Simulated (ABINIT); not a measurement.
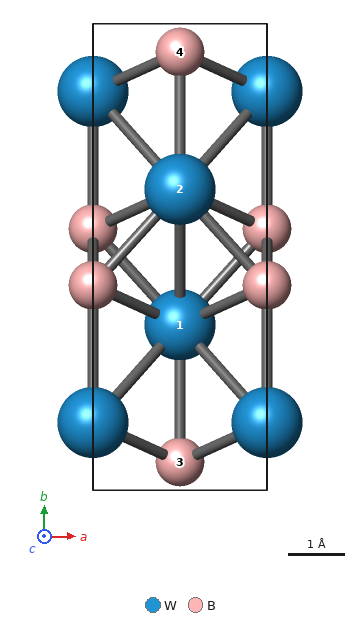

The structure (ball-and-stick view of the cell 2 times as large as that of the calculation, set on its symmetry axes, along the c axis; atoms are numbered from 1 in the order of the input). An atom can appear more than once, as a periodic image.

## Positron calculation, with input and output: WB (part 1 of 2)

The run: positron calculation of WB (Cmcm, 4 atoms in the cell). Method and program: Kohn-Sham DFT of a periodic cell, LDA, JTH PAW LDA v2.0, no spin polarisation (ABINIT 10.8.3).

The structure derives from a Materials Project entry.

**Input file**
```
# Datasets
ndtset 2

# Pseudopotentials
pp_dirpath "./"
pseudos "W.LDA_PW-JTH.xml, B.LDA_PW-JTH.xml"

# Structure
acell 4.4890208942 4.4890208942 3.05998373 Angstrom
rprim
     0.3494659608    -0.9369490606     0.0000000000
     0.3494659608     0.9369490606     0.0000000000
     0.0000000000     0.0000000000     1.0000000000
ntypat 2
znucl 74 5
natom 4
typat 1 1 2 2
chkprim 0
chksymtnons 0
tolsym 1.0e-6
xred
   0.1452018700   0.8547981300            1/4
   0.8547981300   0.1452018700            3/4
   0.4393677100   0.5606322900            1/4
   0.5606322900   0.4393677100            3/4

# Plane-wave basis
ecut 16.0
pawecutdg 32.0
ecutsm 0.5

# Exchange and correlation
ixc 7

# SCF cycle
nstep 80

# Output
iomode 3
prteig 0
prtebands 0
prtwf 0

# Dataset 1: electrons
kptopt1 1
ngkpt1 6 6 6
nshiftk1 1
shiftk1 0.0 0.0 0.0
nband1 21
occopt1 3
tsmear1 0.05 eV
tolvrs1 1.0e-10
prtden1 1

# Dataset 2: positron in the electrons' density
positron2 1
ixcpositron2 11
getden2 1
kptopt2 0
nkpt2 1
kpt2 0.0 0.0 0.0
nband2 1
occopt2 2
occ2 1.0
posocc2 1.0
toldfe2 1.0e-7
nline2 10
nnsclo2 2
optforces2 0
optstress2 0
prtden2 0
```

Hardware: 1 thread of Intel Xeon (Granite Rapids), 32 GiB of memory available, shared host.

Command:
```bash
abinit run.abi > log 2>&1
```

**Log**
```
.Version 10.8.3 of ABINIT
 DATASET    1 : space group Cm c m (# 63); Bravais oC (1-face-center ortho.)
================================================================================
 Values of the parameters that define the memory need for DATASET  1.
     intxc =       0    ionmov =       0      iscf =      17    lmnmax =      18
     lnmax =       6     mgfft =      32  mpssoang =       3    mqgrid =    3001
     natom =       4  nloc_mem =       2    nspden =       1   nspinor =       1
    nsppol =       1      nsym =       8    n1xccc =       1    ntypat =       2
    occopt =       3   xclevel =       1
       mpw =         846          nfft =       24576          nkpt =          52
 PAW method is used; the additional fine FFT grid is defined by:
   mgfftf=        45    nfftf =     60750
================================================================================
================================================================================

 DATASET    2 : space group Cm c m (# 63); Bravais oC (1-face-center ortho.)
================================================================================
 Values of the parameters that define the memory need for DATASET  2.
     intxc =       0    ionmov =       0      iscf =      17    lmnmax =      18
     lnmax =       6     mgfft =      32  mpssoang =       3    mqgrid =    3001
     natom =       4  nloc_mem =       2    nspden =       1   nspinor =       1
    nsppol =       1      nsym =       8    n1xccc =       1    ntypat =       2
    occopt =       2   xclevel =       1
       mpw =         415          nfft =       24576          nkpt =           1
 PAW method is used; the additional fine FFT grid is defined by:
   mgfftf=        45    nfftf =     60750
================================================================================
================================================================================

--------------------------------------------------------------------------------
------------- Echo of variables that govern the present computation ------------
--------------------------------------------------------------------------------
 -outvars: echo values of preprocessed input variables --------
            acell      8.4830200635E+00  8.4830200635E+00  5.7825311994E+00 Bohr
              amu      1.83850000E+02  1.08110000E+01
          chkprim           0
      chksymtnons           0
             ecut      1.60000000E+01 Hartree
           ecutsm      5.00000000E-01 Hartree
           getden1          0
           getden2          1
                       outvar_i_n : Printing only first  50 k-points.
              ixc           7
      ixcpositron1          1
      ixcpositron2         11
           jdtset        1    2
                       outvar_i_n : Printing only first  50 k-points.
           kptopt1          1
           kptopt2          0
         kptrlatt        6    0    0      0    6    0      0    0    6
          kptrlen1     3.46951872E+01
          kptrlen2     3.00000000E+01
            natom           4
            nband1         21
            nband2          1
           ndtset           2
            ngfft          32      32      24
          ngfftdg          45      45      30
             nkpt1         52
             nkpt2          1
            nline1          4
            nline2         10
           nnsclo1          0
           nnsclo2          2
            nstep          80
             nsym           8
           ntypat           2
                       prtocc : prtvol=0, do not print more k-points.
           occopt1          3
           occopt2          2
        optforces1          2
        optforces2          0
        optstress1          1
        optstress2          0
        pawecutdg      3.20000000E+01 Hartree
         positron1          0
         positron2          1
           prtden1          1
           prtden2          0
        prtebands           0
           prteig           0
            prtwf           0
            rprim      3.4946596080E-01 -9.3694906060E-01  0.0000000000E+00
                       3.4946596080E-01  9.3694906060E-01  0.0000000000E+00
                       0.0000000000E+00  0.0000000000E+00  1.0000000000E+00
           shiftk1     0.00000000E+00  0.00000000E+00  0.00000000E+00
           shiftk2     5.00000000E-01  5.00000000E-01  5.00000000E-01
          spgroup          63
           toldfe1     0.00000000E+00 Hartree
           toldfe2     1.00000000E-07 Hartree
           tolsym      1.00000000E-06
           tolvrs1     1.00000000E-10
           tolvrs2     0.00000000E+00
           tsmear1     1.83746611E-03 Hartree
           tsmear2     1.00000000E-02 Hartree
            typat      1  1  2  2
           useylm           1
                       outvars : Printing only first  50 k-points.
           xangst      1.5687599998E+00  2.9845504520E+00  7.6499593250E-01
                       1.5687599998E+00 -2.9845504520E+00  2.2949877975E+00
                       1.5687599998E+00  5.1003687231E-01  7.6499593250E-01
                       1.5687599998E+00 -5.1003687231E-01  2.2949877975E+00
            xcart      2.9645267570E+00  5.6399829633E+00  1.4456327999E+00
                       2.9645267570E+00 -5.6399829633E+00  4.3368983996E+00
                       2.9645267570E+00  9.6383000279E-01  1.4456327999E+00
                       2.9645267570E+00 -9.6383000279E-01  4.3368983996E+00
             xred      1.4520187000E-01  8.5479813000E-01  2.5000000000E-01
                       8.5479813000E-01  1.4520187000E-01  7.5000000000E-01
                       4.3936771000E-01  5.6063229000E-01  2.5000000000E-01
                       5.6063229000E-01  4.3936771000E-01  7.5000000000E-01
            znucl       74.00000    5.00000

================================================================================

 chkinp: Checking input parameters for consistency, jdtset=   1.

 chkinp: Checking input parameters for consistency, jdtset=   2.

================================================================================
== DATASET  1 ==================================================================

--- !DatasetInfo
iteration_state: {dtset: 1, }
dimensions: {natom: 4, nkpt: 52, mband: 21, nsppol: 1, nspinor: 1, nspden: 1, mpw: 846, }
cutoff_energies: {ecut:  16.0, pawecutdg:  32.0, }
electrons: {nelect:   3.40000000E+01, charge:   0.00000000E+00, occopt:   3.00000000E+00, tsmear:   1.83746611E-03, }
meta: {optdriver: 0, ionmov: 0, optcell: 0, iscf: 17, paral_kgb: 0, }
...

 Exchange-correlation functional for the present dataset will be:
  LDA: Perdew-Wang 92 LSD fit to Ceperley-Alder data - ixc=7
  J.P.Perdew and Y.Wang, PRB 45, 13244 (1992)

 Real(R)+Recip(G) space primitive vectors, cartesian coordinates (Bohr,Bohr^-1):
 R(1)=  2.9645268 -7.9481577  0.0000000  G(1)=  0.1686610 -0.0629077  0.0000000
 R(2)=  2.9645268  7.9481577  0.0000000  G(2)=  0.1686610  0.0629077  0.0000000
 R(3)=  0.0000000  0.0000000  5.7825312  G(3)=  0.0000000  0.0000000  0.1729346
 Unit cell volume ucvol=  2.7250208E+02 bohr^3
 Angles (23,13,12)=  9.00000000E+01  9.00000000E+01  1.39090691E+02 degrees

 Coarse grid specifications (used for wave-functions):

 getcut: wavevector=  0.0000  0.0000  0.0000  ngfft=  32  32  24
         ecut(hartree)=     16.000   => boxcut(ratio)=   2.09503

 Fine grid specifications (used for densities):

 getcut: wavevector=  0.0000  0.0000  0.0000  ngfft=  45  45  30
         ecut(hartree)=     32.000   => boxcut(ratio)=   2.03734

--- Pseudopotential description ------------------------------------------------
- pspini: atom type   1  psp file is ./W.LDA_PW-JTH.xml
 Pseudopotential format is: paw10
 basis_size (lnmax)=  6 (lmn_size= 18), orbitals=   0   0   1   1   2   2
 Spheres core radius: rc_sph= 2.41188978
 Shapefunction is BESSEL type: shapef(r,l)=aa(1,l)*jl(q(1,l)*r)+aa(2,l)*jl(q(2,l)*r)
 Radius for shape functions =  2.10354610
 Compensation charge density is not taken into account in XC energy/potential

- pspini: atom type   2  psp file is ./B.LDA_PW-JTH.xml
 Pseudopotential format is: paw10
 basis_size (lnmax)=  4 (lmn_size=  8), orbitals=   0   0   1   1
 Spheres core radius: rc_sph= 1.70616958
 Shapefunction is SIN type: shapef(r)=[sin(pi*r/rshp)/(pi*r/rshp)]**2
 Radius for shape functions =  1.40269776
 Compensation charge density is not taken into account in XC energy/potential

   3.42167535E+03                                ecore*ucvol(ha*bohr**3)
--------------------------------------------------------------------------------

================================================================================

--- !BeginCycle
iteration_state: {dtset: 1, }
solver: {iscf: 17, nstep: 80, nline: 4, wfoptalg: 10, }
tolerances: {tolvrs: 1.00E-10, }
...

     iter   Etot(hartree)      deltaE(h)  residm     nres2
 ETOT  1  -140.97186149205    -1.410E+02 8.897E+00 6.466E+00
 ETOT  2  -144.50577444993    -3.534E+00 7.863E-02 4.049E+00
 ETOT  3  -144.49096349234     1.481E-02 3.341E-02 6.595E-01
 ETOT  4  -144.48998616861     9.773E-04 5.018E-03 7.000E-02
 ETOT  5  -144.49006398504    -7.782E-05 6.502E-03 6.670E-03
 ETOT  6  -144.49009321975    -2.923E-05 2.514E-03 7.841E-04
 ETOT  7  -144.49009484871    -1.629E-06 2.015E-03 3.903E-06
 ETOT  8  -144.49009523394    -3.852E-07 5.125E-04 4.545E-06
 ETOT  9  -144.49009522858     5.354E-09 3.767E-04 1.214E-06
 ETOT 10  -144.49009522240     6.187E-09 1.429E-04 2.152E-08
 ETOT 11  -144.49009522273    -3.328E-10 1.664E-04 2.055E-09
 ETOT 12  -144.49009522274    -5.798E-12 5.912E-05 8.732E-10
 ETOT 13  -144.49009522273     3.411E-12 6.835E-05 8.166E-11

 At SCF step   13       nres2   =  8.17E-11 < tolvrs=  1.00E-10 =>converged.

 Cartesian components of stress tensor (hartree/bohr^3)
  sigma(1 1)=  3.44335914E-05  sigma(3 2)=  0.00000000E+00
  sigma(2 2)= -5.61040046E-05  sigma(3 1)=  0.00000000E+00
  sigma(3 3)=  1.69438599E-05  sigma(2 1)=  0.00000000E+00

--- !ResultsGS
iteration_state: {dtset: 1, }
comment   : Summary of ground state results
lattice_vectors:
- [  2.9645268,  -7.9481577,   0.0000000, ]
- [  2.9645268,   7.9481577,   0.0000000, ]
- [  0.0000000,   0.0000000,   5.7825312, ]
lattice_lengths: [   8.48302,    8.48302,    5.78253, ]
lattice_angles: [ 90.000,  90.000, 139.091, ] # degrees, (23, 13, 12)
lattice_volume:   2.7250208E+02
convergence: {deltae:  3.411E-12, res2:  8.166E-11, residm:  6.835E-05, diffor: null, }
etotal    :  -1.44490095E+02
entropy   :   0.00000000E+00
fermie    :   4.18279130E-01
cartesian_stress_tensor: # hartree/bohr^3
- [  3.44335914E-05,   0.00000000E+00,   0.00000000E+00, ]
- [  0.00000000E+00,  -5.61040046E-05,   0.00000000E+00, ]
- [  0.00000000E+00,   0.00000000E+00,   1.69438599E-05, ]
pressure_GPa:   4.6353E-02
xred      :
- [  1.4520E-01,   8.5480E-01,   2.5000E-01,  W]
- [  8.5480E-01,   1.4520E-01,   7.5000E-01,  W]
- [  4.3937E-01,   5.6063E-01,   2.5000E-01,  B]
- [  5.6063E-01,   4.3937E-01,   7.5000E-01,  B]
cartesian_forces: # hartree/bohr
- [  3.12038380E-21,   1.44394744E-04,  -0.00000000E+00, ]
- [  1.51658767E-20,  -1.44394744E-04,  -0.00000000E+00, ]
- [ -1.85528744E-20,  -2.76039642E-05,  -0.00000000E+00, ]
- [  2.66613895E-22,   2.76039642E-05,  -0.00000000E+00, ]
force_length_stats: {min:   2.76039642E-05, max:   1.44394744E-04, mean:   8.59993543E-05, }
...

 Integrated electronic density in atomic spheres:
 ------------------------------------------------
 Atom  Sphere_radius  Integrated_density
    1        2.41189         11.94030501
    2        2.41189         11.94030501
    3        1.70617          1.89322147
    4        1.70617          1.89322147

================================================================================

 ----iterations are completed or convergence reached----
```

The ABINIT run behind this (4 atoms in its input) took 25 s of wall time on one thread of Intel Xeon 6975P-C (Granite Rapids). The machine was shared with other jobs.
